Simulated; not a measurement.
**Geometry relaxation, with input and output: TaNO (part 1 of 2)**

The run: geometry relaxation of TaNO (C2/m, 12 atoms in the cell). Method and program: DFT, PBE, plane-wave PAW, default files, scalar-relativistic, frozen cores, no spin polarisation.

Its volume is 1.06 times that of the source entry. It belongs to a series of runs on one base structure; here: volume scaled by 1.06, ions relaxed. Figures and captions count atoms from 1; the log counts them from 0 in places.

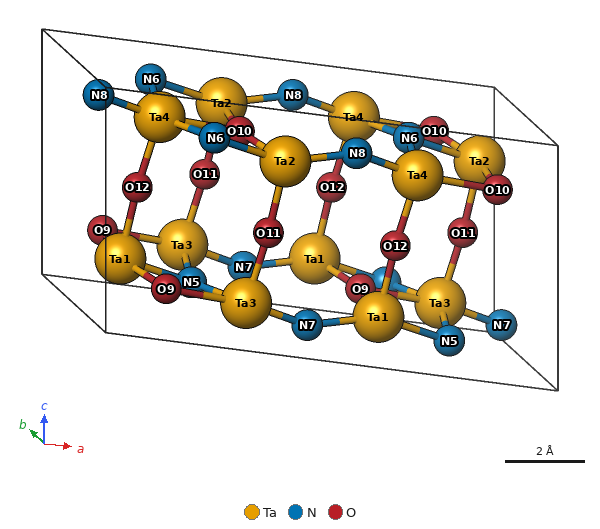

*The input geometry (ball-and-stick view of the cell 2 times as large as that of the calculation, set on its symmetry axes, seen at an oblique angle; atoms are numbered from 1 in the order of the input).*

The input
```yaml
crystal:
  lattice:
    - [6.6204480173, -1.9836057654, 0.0]
    - [6.6204480173, 1.9836057654, 0.0]
    - [-2.0521033548, 0.0, 6.5430492079]
  atoms:
    - { symbol: Ta, position: [0.6027917986, 0.6027917986, 0.2075958492] }
    - { symbol: Ta, position: [0.3972082014, 0.3972082014, 0.7924041508] }
    - { symbol: Ta, position: [0.3102877913, 0.3102877913, 0.1947707817] }
    - { symbol: Ta, position: [0.6897122087, 0.6897122087, 0.8052292183] }
    - { symbol: "N", position: [0.759495254, 0.759495254, 0.1482091065] }
    - { symbol: "N", position: [0.240504746, 0.240504746, 0.8517908935] }
    - { symbol: "N", position: [0.4454581122, 0.4454581122, 0.1367456498] }
    - { symbol: "N", position: [0.5545418878, 0.5545418878, 0.8632543502] }
    - { symbol: O, position: [0.1338240532, 0.1338240532, 0.211040722] }
    - { symbol: O, position: [0.8661759468, 0.8661759468, 0.788959278] }
    - { symbol: O, position: [0.3597488726, 0.3597488726, 0.4932663721] }
    - { symbol: O, position: [0.6402511274, 0.6402511274, 0.5067336279] }
kpoints:
  mp_grid: { grid: [8, 8, 5] }
scf:
  occupations: { method: fermi_dirac, width: 0.02 }
hamiltonian:
  xc: pbe
  pseudopotentials: { kind: paw, frozen_core: stored }
output:
  forces: true
  stress: true
  populations: true
  efg: { quadrupole_moments_barn: { Ta: 3.17, "N": 0.02044, O: -0.02558 } }
relax:
  f_tol: 0.02
  max_steps: 60
```

Launched with:
```bash
dft run input.yaml --threads 4 --pin off --max-ram 8192MiB --backend cpu --events-out ev --progress --plain --runs-dir out
```

Output
```
Warning: output.stress: scf.convergence.dr2_threshold = 1e-7 eV (the SCF's general default) is looser than the 1.2e-9 eV advised for a printed stress (1e-10 eV for each atom of the cell: 12). What an SCF threshold leaves in a stress goes as its square root, and in the free energy as the threshold itself, and one threshold admits the most on a small cell: of the crystals measured, under no hybrid functional and no lock of the moments, on runs that ended without the residual-converged pass, on stresses that held no estimate of that error, the worst erred by over 100 MPa in a component at 1e-7 eV an atom and by under 5 at 1e-10. Every solve of this run answers to scf.convergence.dr2_threshold, and the tensor of one is reported: a single SCF on the reported geometry and on this run's grids (its basis.xc_grid and basis.ecutrho_ratio typed), with scf.convergence.dr2_threshold at 1.2e-9 eV or tighter, prints it and tightens no other solve. Else set scf.convergence.dr2_threshold to 1.2e-9 eV or tighter. The threshold is an SCF's pass mark: one that does not reach it within its budget of iterations ends unconverged, or closes short of it on a stop that the run arms, and scf.convergence.dr2_threshold's page says what that costs each kind of run
Ta: output.efg is read without spin–orbit coupling, which moves field gradients at and beside such atoms by some per cent and up to a factor of two; PAW files take it under magnetization.noncollinear and magnetization.spin_orbit
Engine: dft, x86_64-unknown-linux-gnu
Pseudopotentials: kind: paw
Pseudopotential: Ta, paw, valence charge 13, recommended cutoff 420 eV (normal), Ta.paw
Pseudopotential: N, paw, valence charge 5, recommended cutoff 420 eV (normal), N.paw
Pseudopotential: O, paw, valence charge 6, recommended cutoff 420 eV (normal), O.paw
Functional definition: PBE
  parameter kappa = 0.804
  parameter beta = 0.06672455060314922
  exchange = pbe_x(kappa = kappa, mu = beta*pi^2/3)
  correlation = pbe_c(beta = beta)
Crystal: 12 atoms, lattice volume = 171.851 Å³
Basis set: ecut = 420 eV, 3393 PW (Γ), exchange–correlation on 96×96×96 points (8 copies of the dense FFT grid, shifted against one another)
Bands: 60, of which v1, the nominal top of the filled ones, is band 48 counted from 1 (47 counted from 0)
Symmetry: 4 space group operations
Space group: C2/m (ITA 12), of the structure as read, at distance tolerance 5.6e-5 Å
k-points: 93 of 320
Non-local potential: Ta, projectors of the file, l = 0: 3, l = 1: 2, l = 2: 2, l = 3: 1
Non-local potential: N, projectors of the file, l = 0: 2, l = 1: 2, l = 2: 1
Non-local potential: O, projectors of the file, l = 0: 2, l = 1: 2, l = 2: 1
PAW form: soft (Blöchl's): semilocal exchange-correlation on the pseudo side does not see the compensation charge
PAW one-centre angular grid: Ta, 590 points (default); XC on 64 Gauss nodes
PAW one-centre angular grid: N, 110 points (default); XC on 64 Gauss nodes
PAW one-centre angular grid: O, 110 points (default); XC on 64 Gauss nodes
Initial density: superposition of atomic densities (neutral atoms: chi_scale 0, normalization atom), corrected by the library's trained network
Initial wavefunctions: pseudopotential atomic-orbital guess
Functional: x = pbe(κ = 0.804, μ = 0.2195149727645171), c = pbe(β = 0.06672455060314922)
SCF iter   1: F=—  HF=-43547.476676 eV  |F-HF|=—  |Δ(HF+E_count)|=         —  Δρ=3.86e-3  dr2=1.79e-2  ethr=1.77e-3  ⟨swp⟩=6.5  Hψ=21362  notcnv=0  defer=19
preconditioner: auto → Resta (q_TF=auto, 2.476 Å⁻¹)  ε∞=6.2  [insulator: Δε(μ)=2.121 eV  Ē_g=9.901 eV  σ=0.020 eV  W_gap=1.00  n_scr=46 (ndim 8)  ℏωp=22.7 eV  f_vac=0.125  D(μ)=0.00/eV (n_scr^D=0)  ε∞_Penn≈6.2]
SCF iter   2: F=—  HF=-43547.476284 eV  |F-HF|=—  |Δ(HF+E_count)|=   3.92e-4  Δρ=2.03e-3  dr2=3.40e-3  ethr=1.87e-5  ⟨swp⟩=2.0  Hψ=9761  notcnv=0  defer=516
SCF iter   3: F=—  HF=-43547.477821 eV  |F-HF|=—  |Δ(HF+E_count)|=   1.54e-3  Δρ=7.60e-4  dr2=9.61e-4  ethr=3.54e-6  ⟨swp⟩=2.0  Hψ=7562  notcnv=0  defer=516
SCF iter   4: F=—  HF=-43547.478023 eV  |F-HF|=—  |Δ(HF+E_count)|=   2.01e-4  Δρ=1.94e-4  dr2=7.77e-5  ethr=1.00e-6  ⟨swp⟩=2.0  Hψ=7602  notcnv=0  defer=516
SCF iter   5: F=—  HF=-43547.478083 eV  |F-HF|=—  |Δ(HF+E_count)|=   6.02e-5  Δρ=8.29e-5  dr2=1.79e-5  ethr=8.09e-8  ⟨swp⟩=2.0  Hψ=7482  notcnv=0  defer=516
SCF iter   6: F=-43547.478095 eV  HF=-43547.478099 eV  |F-HF|=4.22e-6  |Δ(HF+E_count)|=   1.65e-5  Δρ=6.85e-5  dr2=8.67e-6  ethr=1.04e-8  ⟨swp⟩=5.0  Hψ=20152  notcnv=0
SCF 1 converged in 6 iterations: F = -43547.478095 eV  dr2 = 8.67e-6
  greatest PAW one-centre occupation: 0.999 electrons in one spin orbital (limit 2), on the Ta atom at site 3 (counted from 0), in its partial waves of l = 0
relax step   1: F+E_penalty+E_count = -43547.47809504 eV  Δ(F+E_penalty+E_count) = +0.000e0 eV  max|allowed force component| = 3.267e-1 eV/Å  Δτ_max = 0.0000 Å  (6 SCF iters, dr2 threshold 1.00e-5 eV, accepted)
Initial density: handed on by an earlier stage of this run
Initial wavefunctions: those handed on with the density
iter 1 solved again at ethr=4.42e-6 eV; its pass at ethr=3.10e-3 eV (dr2=4.24e-3 eV) is discarded
SCF iter   1: F=—  HF=-43547.488391 eV  |F-HF|=—  |Δ(HF+E_count)|=         —  Δρ=1.87e-3  dr2=4.31e-3  ethr=4.42e-6  ⟨swp⟩=2.0  Hψ=16567  notcnv=0  defer=513
preconditioner: auto → Resta (q_TF=auto, 2.476 Å⁻¹)  ε∞=6.2  [insulator: Δε(μ)=2.106 eV  Ē_g=9.909 eV  σ=0.020 eV  W_gap=1.00  n_scr=46 (ndim 8)  ℏωp=22.7 eV  f_vac=0.126  D(μ)=0.00/eV (n_scr^D=0)  ε∞_Penn≈6.2]
SCF iter   2: F=—  HF=-43547.487685 eV  |F-HF|=—  |Δ(HF+E_count)|=   7.06e-4  Δρ=8.86e-4  dr2=1.02e-3  ethr=4.42e-6  ⟨swp⟩=2.0  Hψ=7516  notcnv=0  defer=513
SCF iter   3: F=—  HF=-43547.487506 eV  |F-HF|=—  |Δ(HF+E_count)|=   1.78e-4  Δρ=4.12e-4  dr2=2.53e-4  ethr=1.06e-6  ⟨swp⟩=2.0  Hψ=7164  notcnv=0  defer=513
SCF iter   4: F=—  HF=-43547.487465 eV  |F-HF|=—  |Δ(HF+E_count)|=   4.18e-5  Δρ=8.48e-5  dr2=1.80e-5  ethr=2.63e-7  ⟨swp⟩=2.0  Hψ=7895  notcnv=0  defer=513
SCF iter   5: F=—  HF=-43547.487467 eV  |F-HF|=—  |Δ(HF+E_count)|=   2.75e-6  Δρ=8.39e-5  dr2=1.23e-5  ethr=6.95e-9  ⟨swp⟩=5.0  Hψ=21209  notcnv=0
SCF iter   6: F=-43547.487466 eV  HF=-43547.487466 eV  |F-HF|=3.89e-7  |Δ(HF+E_count)|=   1.65e-6  Δρ=1.56e-5  dr2=8.55e-7  ethr=6.95e-9  ⟨swp⟩=3.0  Hψ=20685  notcnv=0
SCF 2 converged in 6 iterations: F = -43547.487466 eV  dr2 = 8.55e-7
relax step   2: F+E_penalty+E_count = -43547.48746604 eV  Δ(F+E_penalty+E_count) = -9.371e-3 eV  max|allowed force component| = 1.420e-1 eV/Å  Δτ_max = 0.0161 Å  (6 SCF iters, dr2 threshold 6.67e-6 eV, accepted)
SCF iter   1: F=—  HF=-43547.491436 eV  |F-HF|=—  |Δ(HF+E_count)|=         —  Δρ=1.07e-3  dr2=1.02e-3  ethr=1.24e-5  ⟨swp⟩=3.0  Hψ=11117  notcnv=0  defer=512
preconditioner: auto → Resta (q_TF=auto, 2.476 Å⁻¹)  ε∞=6.2  [insulator: Δε(μ)=2.108 eV  Ē_g=9.910 eV  σ=0.020 eV  W_gap=1.00  n_scr=46 (ndim 8)  ℏωp=22.7 eV  f_vac=0.126  D(μ)=0.00/eV (n_scr^D=0)  ε∞_Penn≈6.2]
SCF iter   2: F=—  HF=-43547.491520 eV  |F-HF|=—  |Δ(HF+E_count)|=   8.44e-5  Δρ=5.49e-4  dr2=2.51e-4  ethr=1.06e-6  ⟨swp⟩=1.6  Hψ=7798  notcnv=0  defer=512
SCF iter   3: F=—  HF=-43547.491488 eV  |F-HF|=—  |Δ(HF+E_count)|=   3.21e-5  Δρ=1.65e-4  dr2=4.53e-5  ethr=2.61e-7  ⟨swp⟩=2.0  Hψ=7620  notcnv=0  defer=512
SCF iter   4: F=—  HF=-43547.491482 eV  |F-HF|=—  |Δ(HF+E_count)|=   6.06e-6  Δρ=4.75e-5  dr2=3.82e-6  ethr=4.72e-8  ⟨swp⟩=2.0  Hψ=7916  notcnv=0  defer=512
SCF iter   5: F=-43547.491483 eV  HF=-43547.491483 eV  |F-HF|=1.11e-7  |Δ(HF+E_count)|=   4.82e-7  Δρ=1.72e-5  dr2=7.45e-7  ethr=1.31e-9  ⟨swp⟩=5.0  Hψ=18525  notcnv=0
SCF 3 converged in 5 iterations: F = -43547.491483 eV  dr2 = 7.45e-7
relax step   3: F+E_penalty+E_count = -43547.49148252 eV  Δ(F+E_penalty+E_count) = -4.016e-3 eV  max|allowed force component| = 1.170e-1 eV/Å  Δτ_max = 0.0077 Å  (5 SCF iters, dr2 threshold 1.26e-6 eV, accepted)
SCF iter   1: F=—  HF=-43547.503894 eV  |F-HF|=—  |Δ(HF+E_count)|=         —  Δρ=3.65e-3  dr2=1.73e-2  ethr=1.26e-4  ⟨swp⟩=4.2  Hψ=12232  notcnv=0  defer=484
preconditioner: auto → Resta (q_TF=auto, 2.476 Å⁻¹)  ε∞=6.2  [insulator: Δε(μ)=2.053 eV  Ē_g=9.933 eV  σ=0.020 eV  W_gap=1.00  n_scr=46 (ndim 8)  ℏωp=22.7 eV  f_vac=0.124  D(μ)=0.00/eV (n_scr^D=0)  ε∞_Penn≈6.2]
SCF iter   2: F=—  HF=-43547.500130 eV  |F-HF|=—  |Δ(HF+E_count)|=   3.76e-3  Δρ=1.82e-3  dr2=3.84e-3  ethr=1.80e-5  ⟨swp⟩=2.7  Hψ=8896  notcnv=0  defer=482
SCF iter   3: F=—  HF=-43547.499318 eV  |F-HF|=—  |Δ(HF+E_count)|=   8.12e-4  Δρ=6.99e-4  dr2=8.97e-4  ethr=4.01e-6  ⟨swp⟩=2.0  Hψ=7832  notcnv=0  defer=482
SCF iter   4: F=—  HF=-43547.499538 eV  |F-HF|=—  |Δ(HF+E_count)|=   2.20e-4  Δρ=1.75e-4  dr2=4.93e-5  ethr=9.34e-7  ⟨swp⟩=2.0  Hψ=7606  notcnv=0  defer=482
SCF iter   5: F=—  HF=-43547.499543 eV  |F-HF|=—  |Δ(HF+E_count)|=   5.40e-6  Δρ=5.38e-5  dr2=7.47e-6  ethr=5.13e-8  ⟨swp⟩=2.0  Hψ=7255  notcnv=0  defer=482
SCF iter   6: F=-43547.499544 eV  HF=-43547.499545 eV  |F-HF|=7.46e-7  |Δ(HF+E_count)|=   1.36e-6  Δρ=3.45e-5  dr2=2.13e-6  ethr=2.69e-9  ⟨swp⟩=5.0  Hψ=20246  notcnv=0
SCF 4 converged in 6 iterations: F = -43547.499544 eV  dr2 = 2.13e-6
relax step   4: F+E_penalty+E_count = -43547.49954400 eV  Δ(F+E_penalty+E_count) = -8.061e-3 eV  max|allowed force component| = 3.632e-2 eV/Å  Δτ_max = 0.0258 Å  (6 SCF iters, dr2 threshold 2.59e-6 eV, accepted)
SCF iter   1: F=—  HF=-43547.499238 eV  |F-HF|=—  |Δ(HF+E_count)|=         —  Δρ=1.04e-3  dr2=2.66e-3  ethr=1.10e-5  ⟨swp⟩=2.9  Hψ=10948  notcnv=0  defer=483
preconditioner: auto → Resta (q_TF=auto, 2.476 Å⁻¹)  ε∞=6.2  [insulator: Δε(μ)=2.030 eV  Ē_g=9.943 eV  σ=0.020 eV  W_gap=1.00  n_scr=46 (ndim 8)  ℏωp=22.7 eV  f_vac=0.125  D(μ)=0.00/eV (n_scr^D=0)  ε∞_Penn≈6.2]
SCF iter   2: F=—  HF=-43547.498787 eV  |F-HF|=—  |Δ(HF+E_count)|=   4.50e-4  Δρ=4.43e-4  dr2=2.39e-4  ethr=2.77e-6  ⟨swp⟩=2.0  Hψ=7243  notcnv=0  defer=482
SCF iter   3: F=—  HF=-43547.498756 eV  |F-HF|=—  |Δ(HF+E_count)|=   3.14e-5  Δρ=2.06e-4  dr2=4.99e-5  ethr=2.49e-7  ⟨swp⟩=2.0  Hψ=7577  notcnv=0  defer=482
SCF iter   4: F=—  HF=-43547.499119 eV  |F-HF|=—  |Δ(HF+E_count)|=   3.63e-4  Δρ=6.37e-5  dr2=6.84e-6  ethr=5.20e-8  ⟨swp⟩=2.0  Hψ=7555  notcnv=0  defer=482
SCF iter   5: F=—  HF=-43547.499120 eV  |F-HF|=—  |Δ(HF+E_count)|=   4.73e-7  Δρ=1.58e-5  dr2=6.82e-7  ethr=7.13e-9  ⟨swp⟩=2.8  Hψ=8833  notcnv=0  defer=482
SCF iter   6: F=—  HF=-43547.499120 eV  |F-HF|=—  |Δ(HF+E_count)|=   2.38e-7  Δρ=1.26e-5  dr2=2.98e-7  ethr=1.04e-10  ⟨swp⟩=5.0  Hψ=21667  notcnv=0
SCF iter   7: F=-43547.499120 eV  HF=-43547.499120 eV  |F-HF|=1.88e-8  |Δ(HF+E_count)|=   2.20e-8  Δρ=3.89e-6  dr2=3.09e-8  ethr=1.04e-10  ⟨swp⟩=3.0  Hψ=21342  notcnv=0
SCF 5 converged in 7 iterations: F = -43547.499120 eV  dr2 = 3.09e-8
relax step   5: F+E_penalty+E_count = -43547.49911982 eV  Δ(F+E_penalty+E_count) = +4.242e-4 eV  max|allowed force component| = 1.185e-1 eV/Å  Δτ_max = 0.0063 Å  (7 SCF iters, rejected (line search))
SCF iter   1: F=—  HF=-43547.499925 eV  |F-HF|=—  |Δ(HF+E_count)|=         —  Δρ=7.34e-4  dr2=1.62e-3  ethr=1.20e-5  ⟨swp⟩=2.0  Hψ=10629  notcnv=0  defer=482
preconditioner: auto → Resta (q_TF=auto, 2.476 Å⁻¹)  ε∞=6.2  [insulator: Δε(μ)=2.046 eV  Ē_g=9.941 eV  σ=0.020 eV  W_gap=1.00  n_scr=46 (ndim 8)  ℏωp=22.7 eV  f_vac=0.125  D(μ)=0.00/eV (n_scr^D=0)  ε∞_Penn≈6.2]
SCF iter   2: F=—  HF=-43547.499647 eV  |F-HF|=—  |Δ(HF+E_count)|=   2.78e-4  Δρ=3.01e-4  dr2=1.29e-4  ethr=1.69e-6  ⟨swp⟩=1.5  Hψ=6533  notcnv=0  defer=482
SCF iter   3: F=—  HF=-43547.499625 eV  |F-HF|=—  |Δ(HF+E_count)|=   2.18e-5  Δρ=1.41e-4  dr2=2.40e-5  ethr=1.34e-7  ⟨swp⟩=2.0  Hψ=7585  notcnv=0  defer=482
SCF iter   4: F=—  HF=-43547.499989 eV  |F-HF|=—  |Δ(HF+E_count)|=   3.64e-4  Δρ=4.83e-5  dr2=3.63e-6  ethr=2.50e-8  ⟨swp⟩=2.0  Hψ=7565  notcnv=0  defer=482
SCF iter   5: F=—  HF=-43547.499989 eV  |F-HF|=—  |Δ(HF+E_count)|=   1.75e-7  Δρ=1.50e-5  dr2=4.31e-7  ethr=3.78e-9  ⟨swp⟩=2.0  Hψ=7942  notcnv=0  defer=482
SCF iter   6: F=—  HF=-43547.499990 eV  |F-HF|=—  |Δ(HF+E_count)|=   8.79e-8  Δρ=1.23e-5  dr2=2.78e-7  ethr=1.04e-10  ⟨swp⟩=5.0  Hψ=20760  notcnv=0
SCF iter   7: F=-43547.499990 eV  HF=-43547.499990 eV  |F-HF|=1.23e-8  |Δ(HF+E_count)|=   2.19e-8  Δρ=2.43e-6  dr2=1.33e-8  ethr=1.04e-10  ⟨swp⟩=3.0  Hψ=21294  notcnv=0
SCF 6 converged in 7 iterations: F = -43547.499990 eV  dr2 = 1.33e-8
relax step   6: F+E_penalty+E_count = -43547.49998954 eV  Δ(F+E_penalty+E_count) = -4.455e-4 eV  max|allowed force component| = 1.287e-2 eV/Å  Δτ_max = 0.0031 Å  (7 SCF iters, accepted)
```

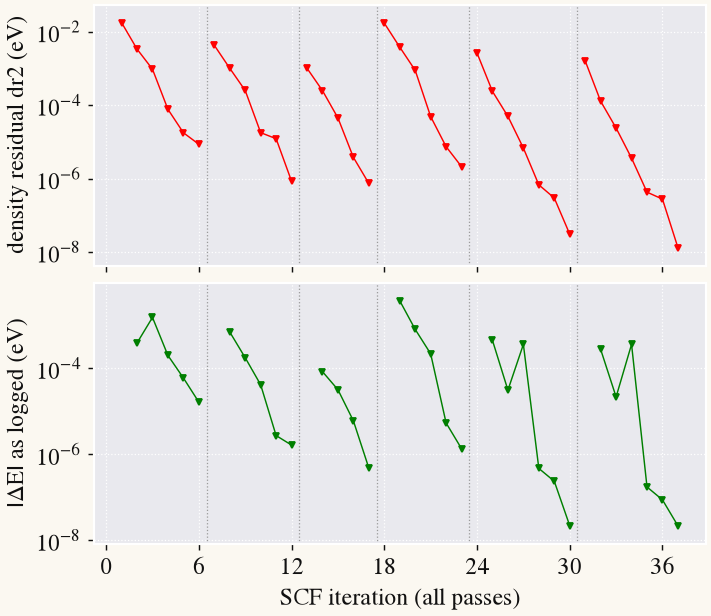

*Convergence of the self-consistent field: density residual dr2 and size of the energy change against the SCF iteration. The dotted lines part the SCF passes of the relaxation: geometry steps, rejected trials and re-solves on a re-selected basis.*

The 6 passes take 5 to 7 iterations each, 37 in all.

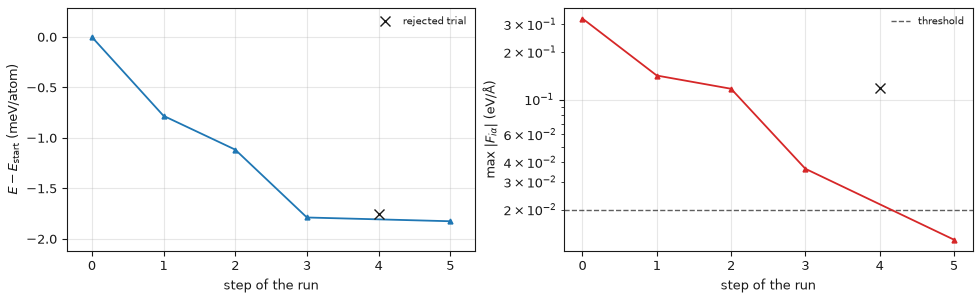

*Progress of the relaxation, step by step (the first geometry is step 0 here and step 1 in the log).*

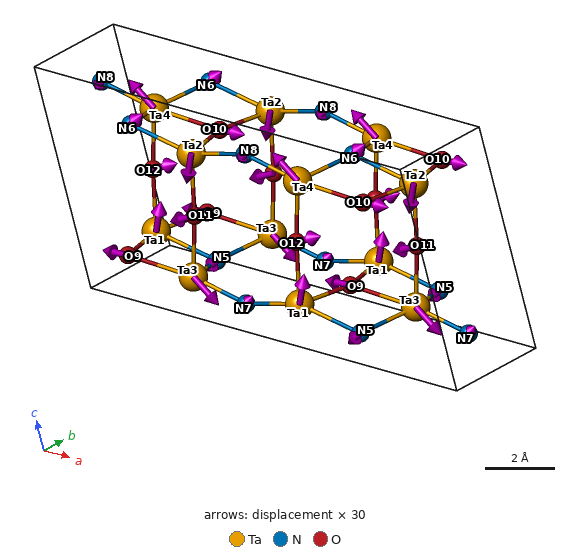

*The starting structure with the displacements as pink arrows, magnified 30 times (ball-and-stick view of the cell 2 times as large as that of the calculation, set on its symmetry axes, seen at an oblique angle).*

Over 5 geometry steps the energy falls by 1.8 meV per atom. The largest force component goes from 0.33 to 0.013 eV/Å. The line search rejected the trial step at point 4 (counted from 0) and went back. The largest moves, 0.039 Å, are those of Ta3 and Ta4. By element the largest moves are Ta 0.039 Å, O 0.033 Å, N 0.021 Å. The cell stays as it was. Among the contacts that change: Ta3–O9 2.372 → 2.436 Å, Ta1–N8 2.254 → 2.298 Å, Ta3–N6 2.255 → 2.219 Å, Ta3–N7 1.946 → 1.917 Å. Among the angles that change: Ta1–O12–Ta4 175.3° → 177.8°, N5–Ta4–O12 175.6° → 173.3°, O10–Ta4–O12 88.7° → 86.5°. The space group stays C2/m (No. 12). (Atoms are counted from 1 in the order of the input.)

Time and hardware: the run behind this (12 atoms in its input) took 48 s of wall time on 4 threads of Intel Xeon 6975P-C (Granite Rapids), with a peak memory of 1.2 GiB. The host was shared, so the time is rough. The program was a development build.
